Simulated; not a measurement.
# A test for a periodic distortion in a T-TaSe2 monolayer in a cell of 4 units, part 4 of 4

Aim: test whether a periodic distortion survives relaxation in a T-TaSe2 monolayer in a cell of 4 units, and see what it does to the bands. Spin–orbit coupling is left out of the bands unless a step names it.

DFT, PBEsol, plane-wave PAW, default files, scalar-relativistic.

So far, work function, upper face (eV): step 2 (the plain sheet) 4.69; step 3 (relaxation) 4.67; step 4 (effective bands) 4.69.

## (5) Maps in the surface zone

Analysers record intensity over the zone at fixed energy, so the same weights are taken on a square grid of wave vectors.

The input, input.yaml:

```yaml
crystal:
  lattice:
    - [6.874, 0.0, 0.0]
    - [-3.437, 5.953058626, 0.0]
    - [0.0, 0.0, 18.2016666666]
  atoms:
    - { symbol: Se, position: [0.1664676771, 0.3351701784, 0.5900986485] }
    - { symbol: Se, position: [0.666480364, 0.8351646573, 0.5900996657] }
    - { symbol: Se, position: [0.6664652945, 0.3351588301, 0.5900979707] }
    - { symbol: Se, position: [0.1664748538, 0.8351755804, 0.5900992756] }
    - { symbol: Ta, position: [0.3331447356, 0.6685088799, 0.4993086994] }
    - { symbol: Ta, position: [0.8331403531, 0.1685027328, 0.4993059932] }
    - { symbol: Ta, position: [0.8331419815, 0.6685040378, 0.4993061769] }
    - { symbol: Ta, position: [0.3331396637, 0.1685070592, 0.499305727] }
    - { symbol: Se, position: [0.4998063926, 0.501843448, 0.408515099] }
    - { symbol: Se, position: [-0.0001992129, 0.0018275182, 0.408513606] }
    - { symbol: Se, position: [0.4997996653, 0.0018365049, 0.4085143716] }
    - { symbol: Se, position: [-0.0001831783, 0.501835033, 0.4085148363] }
kpoints:
  mp_grid: { grid: [12, 12, 1] }
scf:
  occupations: { method: fermi_dirac, width: 0.02 }
  n_extra_bands: 16
hamiltonian:
  xc: pbesol
  pseudopotentials: { kind: paw }
output:
  forces: true
  write_potential: true
  volumetric_format: []
  eigenstates:
    kpoints:
      - [-0.4320866, 0.4758198, 0.0]
      - [-0.3127462, 0.4161496, 0.0]
      - [-0.1934056, 0.3564794, 0.0]
      - [-0.074065, 0.296809, 0.0]
      - [0.0452756, 0.2371388, 0.0]
      - [0.1646162, 0.1774686, 0.0]
      # [... 305 more points ...]
      - [-0.1193406, 0.0596702, 0.0]
      - [0.0, 0.0, 0.0]
    e_range: [-3.0, 1.5]
    unfold: { supercell_matrix: [[2, 0, 0], [0, 2, 0], [0, 0, 1]] }
```

Started as:

```
$ dft run input.yaml --threads 4 --pin off --max-ram 14336MiB --backend cpu --events-out ev --progress --plain --runs-dir out
```

Numbers of over 12 decimals in the logs are rounded to 6 here.

The program printed:

```text
[...]
Crystal: 12 atoms, lattice volume = 744.836 Å³
Basis set: ecut = 420 eV, 14533 PW (Γ), exchange–correlation on 96×96×250 points (8 copies of the dense FFT grid, shifted against one another)
Bands: 106, of which v1, the nominal top of the filled ones, is band 90 counted from 1 (89 counted from 0)
Symmetry: 1 space group operations
[...]
k-points: 74 of 144 (time reversal used)
[...]
SCF iter   1: F=—  HF=-82629.124572 eV  |F-HF|=—  |Δ(HF+E_count)|=         —  Δρ=2.06e-3  dr2=8.71e-2  ethr=1.77e-3  ⟨swp⟩=7.8  Hψ=28091  notcnv=0  defer=191
[...]
SCF iter   7: F=-82629.109477 eV  HF=-82629.109477 eV  |F-HF|=1.15e-7  |Δ(HF+E_count)|=   4.71e-7  Δρ=1.65e-6  dr2=1.79e-8  ethr=5.56e-11  ⟨swp⟩=17.9  Hψ=66874  notcnv=0
SCF 1 converged in 7 iterations: F = -82629.109477 eV  dr2 = 1.79e-8
[...]
SCF converged after 7 iterations
Free energy (F): -82629.109477 eV
[...]
Internal energy: -82629.099228 eV  (E = F + TS)
E sigma→0 (E₀):  -82629.104353 eV
Entropy (-TS):   -0.010248 eV (-0.854 meV/atom)
Fermi energy:    1.091698 eV
[...]
--- Forces (eV/Å), atoms counted from 1 ---
  atom   1  Se     0.00019878     0.00001823    -0.00087959
  atom   2  Se    -0.00031344     0.00023310    -0.00096352
  atom   3  Se     0.00014016     0.00043775    -0.00093362
  atom   4  Se     0.00000847    -0.00017249    -0.00098198
  atom   5  Ta    -0.00010066    -0.00012912     0.00002373
  atom   6  Ta    -0.00010452    -0.00014745    -0.00007240
  atom   7  Ta     0.00015048    -0.00033687     0.00009706
  atom   8  Ta    -0.00006900    -0.00014390     0.00000585
  atom   9  Se     0.00019376    -0.00021535     0.00083065
  atom  10  Se     0.00003169     0.00033976     0.00092927
  atom  11  Se     0.00030445     0.00009688     0.00095501
  atom  12  Se    -0.00044084     0.00002085     0.00098712
  max |Σ_I F_I| component: 2.43e-6 eV/Å
--- Band table (eV; the first three rows and the last of 74) ---
  k-point 0: bands = [... 86 lower, -0.0742, -0.0742, -0.0742, 1.1441, 1.1441, 1.1733, 1.3233, 1.3233, ... 12 higher]
  k-point 1: bands = [... 86 lower, -0.0566, 0.2336, 0.2337, 0.6879, 0.8659, 1.2066, 1.5929, 1.6001, ... 12 higher]
  k-point 2: bands = [... 86 lower, -0.0073, 0.0660, 0.5302, 0.5987, 0.5988, 1.1667, 1.8423, 1.9306, ... 12 higher]
  k-point 73: bands = [... 86 lower, -0.3388, -0.3387, 0.5322, 0.5323, 1.9710, 1.9710, 2.0920, 2.0921, ... 12 higher]
```

The job ended after 35 min (4 threads of Arm Neoverse N1, shared host; peak memory 10 GiB; 2.3 h of CPU time).

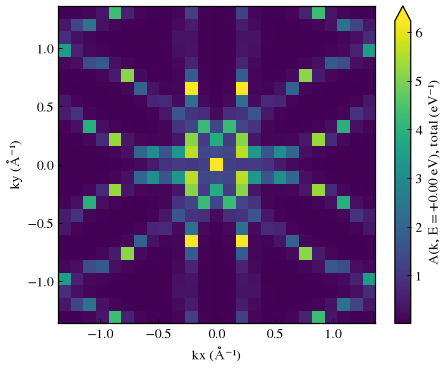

A(k, E = +0.00 eV), total over kx and ky. Zero: Fermi level; centre [0, 0, 0]; axes [1, 0, 0], [0, 1, 0].

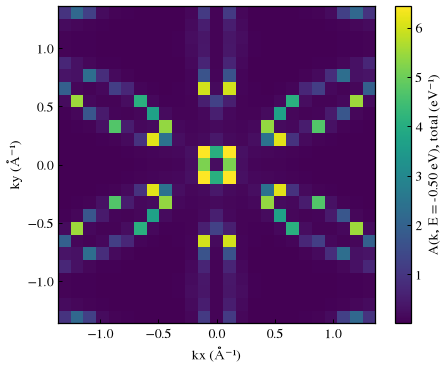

A(k, E = -0.50 eV), total over kx and ky. Zero: Fermi level; centre [0, 0, 0]; axes [1, 0, 0], [0, 1, 0].

Levels are drawn here with a half width of 0.05 eV, so heights of A(k,E) don't compare between steps with other widths.

In the map at +0.00 eV the intensity peaks 0.00 Å⁻¹ from the map's centre (the map runs past the first zone), and 8 % of the points pass 30 % of that peak; the grid step of 0.11 Å⁻¹ is coarse against sharp contours.

## (6) Results

```
least gap of the main run, on its meshes and path                                                       : under 0.05 eV or none
weight of the stored levels near the edges (6 eV each way at most) held by levels of under half a state : 2 %, in 0.5 levels a point
work function, upper face                                                                               : 4.69 eV
strongest listed peak within 13 eV of the zero, at 1486.7 eV                                            : 3.4 eV binding, mostly Se 4p
strongest listed peak within 13 eV of the zero, at 21.2 eV                                              : 3.3 eV binding, mostly Se 4p
Ta 5d centre of the filled part                                                                         : -3.93 eV (4.0 states an atom)
DOS at the Fermi level, a formula unit's cell                                                           : 1.87 against 1.49 states/eV in the plain cell (other meshes)
```

In a T-TaSe2 monolayer in a cell of 4 units, 92 % of the unfolded weight of the stored levels near the edges (6 eV each way at most) lies in levels of weight 0.8 or more, which follow one band of the small cell, and 2 % in levels under 0.5; close or degenerate levels can share a band's weight without a visible splitting, and the cell has no clear gap on its mesh. The gain in energy isn't known, since no plain cell was relaxed on a matching mesh. After relaxation the atoms stand up to 0.00 Å off the plain lattice's sites, so the start's displacements died away: from this one start no distortion of this period was found. At 21.2 eV the valence spectrum has its highest listed peaks within 10.8 eV at 0.2 eV (Ta 5d), 3.3 eV (Se 4p) and 4.8 eV (Se 4p). At 1486.7 eV the valence spectrum has its highest listed peaks within 13 eV at 0.2 eV (Ta 5d), 3.4 eV (Se 4p) and 4.8 eV (Se 4p). The shell named is the one with most of the intensity, cross sections included, not always the one with most states there. In the main run, from 1486.7 eV towards hard X-rays the Se 4s share grows by 26 points, as its cross section falls more slowly with photon energy than those of the shells it gains on. Spin–orbit coupling is left out, which matters for the heavy atoms here. Point labels of the unfolded spectra are those of the small cell's ideal zone; band tables of other cells use their own zones, and a strained cell shifts the points a little. In an ordered cell, fractional weights come from the new period, which folds the small cell's bands onto each other and mixes them.

[Logs are printed without paths, hosts, clocks, repeated set-up lines and the standing remarks that a program may print on its own settings, such as how far it seeks lower states.]

[Hosts, paths, dates, database ids (printed as entryN), source tags and the programs' standing remarks are cut or masked in the printed files.]

[Maps of the electrostatic potential energy from the program leave out the sawtooth potential of an applied field or a dipole correction, so their vacuum need not be flat; work functions include it.]
